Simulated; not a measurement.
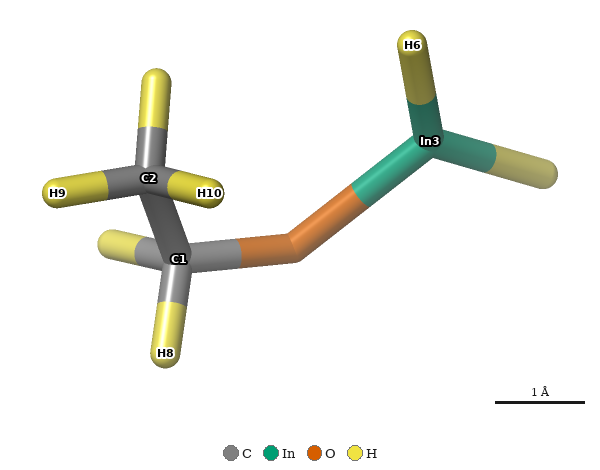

**Figure 1.** The input geometry (stick view, seen at a tilt; atoms are numbered from 1 in the order of the input). Sticks mark near contacts.

# Single-point calculation of C2H7InO

The run: single-point calculation of C2H7InO. Method and program: RKS PBE-D4/def2-TZVP.

The geometry comes from this level: PBE-D4/def2-SVP. Figures and captions count atoms from 1; the log counts them from 0 in places.

## The program's output
```
Functional definition: PBE
  name "PBE"
  cite "Perdew, Burke & Ernzerhof, Phys. Rev. Lett. 77, 3865 (1996) doi:10.1103/PhysRevLett.77.3865"
  parent pbe
  parameter kappa = 0.804
  parameter beta = 0.06672455060314922
  exchange = pbe_x(kappa = kappa, mu = beta*pi^2/3)
  correlation = pbe_c(beta = beta)
these checks for a lower state are left out or cut short: starts
1207 factors; their error is unknown
mean field evaluation 1: about -9404.8980 eV, gradient 8.7e0 eV
mean field evaluation 2: about -9405.0253 eV, gradient 1.6e-1 eV
mean field evaluation 4: about -9404.9940 eV, gradient 5.5e-4 eV
mean field -9404.99396068 eV, -345.6271531213 hartree, gradient 2.6e-5 eV, S^2 0.000000; 0 other end points of the search recorded, 0 dependent functions left out
the calculation of the forces begins
reference -9404.99402441 eV, -345.6271554630 hartree; 24, 24 occupied and 161, 161 virtual orbitals, 1207 factors
Total energy: -9405.19264232 eV, -345.6344545366 hartree
Atom 0 at     0.292556    -0.914906     0.650438 Å, force    -0.167555    -0.428417     0.275647 eV/Å
Atom 1 at    -1.151287    -0.601515     0.273161 Å, force    -0.228682     0.101049    -0.094939 eV/Å
Atom 2 at     1.082801     1.638332    -0.981477 Å, force    -0.013324    -0.146119     0.098566 eV/Å
Atom 3 at     1.268980    -0.035980     0.154579 Å, force     0.119328     0.304811    -0.191769 eV/Å
Atom 4 at     2.691000     2.217197    -1.217618 Å, force    -0.098982    -0.042162     0.018156 eV/Å
Atom 5 at    -0.492426     2.159188    -1.474991 Å, force     0.106876    -0.048105     0.040717 eV/Å
Atom 6 at     0.536109    -1.951179     0.305372 Å, force    -0.046832     0.281592     0.045538 eV/Å
Atom 7 at     0.371927    -0.947987     1.766241 Å, force    -0.008685     0.055500    -0.283395 eV/Å
Atom 8 at    -1.845336    -1.351594     0.706492 Å, force     0.198469     0.178001    -0.098822 eV/Å
Atom 9 at    -1.461161     0.398171     0.646930 Å, force     0.091202    -0.254824    -0.090309 eV/Å
Atom 10 at    -1.293153    -0.609728    -0.829136 Å, force     0.048184    -0.001326     0.280611 eV/Å
Dipole moment:    -0.225919     0.156908    -0.126142 e Å
Checks for a lower state left out: starts
```

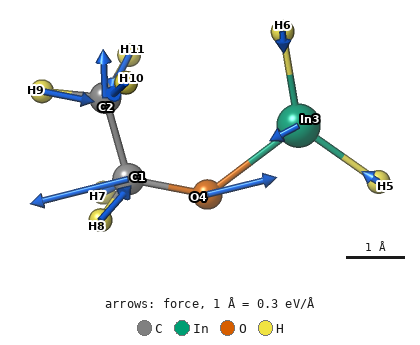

**Figure 2.** Forces on the atoms as blue arrows (ball-and-stick view, seen at a tilt; atoms are numbered from 1 in the order of the input). The largest act on C1 (0.54 eV/Å); O4 (0.38 eV/Å); H7, H8, H10 (0.29 eV/Å); H9, H11 (0.28 eV/Å), among others. The geometry is not a stationary point of this energy.

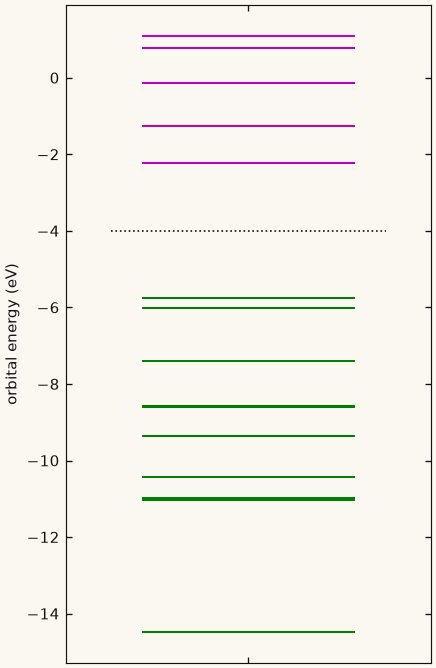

**Figure 3.** Orbital energies near the frontier; the dotted line parts filled from empty levels, and levels within 0.02 eV of each other stand side by side. Highest filled −5.76 eV, lowest empty −2.22 eV, 3.54 eV apart.

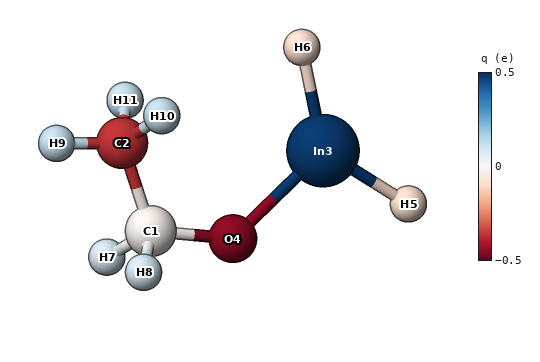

**Figure 4.** Mulliken charges, as the colour of each atom (ball-and-stick view, seen at a tilt; atoms are numbered from 1 in the order of the input). By element: C −0.36 to −0.02, In +0.47, O −0.44 and H −0.08 to +0.12 e.

The run was set up as follows.

## Input file
```yaml
crystal:
  periodic: [false, false, false]
  atoms:
    - {symbol: C, position_ang: [0.292556, -0.914906, 0.650438]}
    - {symbol: C, position_ang: [-1.151287, -0.601515, 0.273161]}
    - {symbol: In, position_ang: [1.082801, 1.638332, -0.981477]}
    - {symbol: O, position_ang: [1.268980, -0.035980, 0.154579]}
    - {symbol: H, position_ang: [2.691000, 2.217197, -1.217618]}
    - {symbol: H, position_ang: [-0.492426, 2.159188, -1.474991]}
    - {symbol: H, position_ang: [0.536109, -1.951179, 0.305372]}
    - {symbol: H, position_ang: [0.371927, -0.947987, 1.766241]}
    - {symbol: H, position_ang: [-1.845336, -1.351594, 0.706492]}
    - {symbol: H, position_ang: [-1.461161, 0.398171, 0.646930]}
    - {symbol: H, position_ang: [-1.293153, -0.609728, -0.829136]}
basis:
  gaussian: {orbitals: def2-TZVP, initial_orbitals: start.molden}
hamiltonian: {xc: pbe, dispersion: d4}
scf: {omitted_lower_state_checks: [starts]}
output: {forces: true, orbitals: {seedname: orbitals}}
```

Launched with:
```bash
dft run in.yaml --threads 2 --pin off --events-out ev --progress --plain --max-ram 4352MiB
```

## Key numbers

| quantity | value |
| --- | --- |
| outcome | converged |
| total energy | −9405.1926 eV |
| mean-field energy | −9404.9940 eV |
| dispersion energy | −0.1986 eV |
| SCF solution under orbital rotations | stable |
| HOMO | −5.76 eV |
| LUMO | −2.22 eV |
| largest force (length of the vector) | 0.536 eV/Å |
| dipole moment | 1.45 D |
| hardware | 2 threads of Intel Xeon, 163 GiB of memory available, shared host |
| wall time | 3 s (CPU time 5.6 s) |
| peak memory | 0.23 GiB |
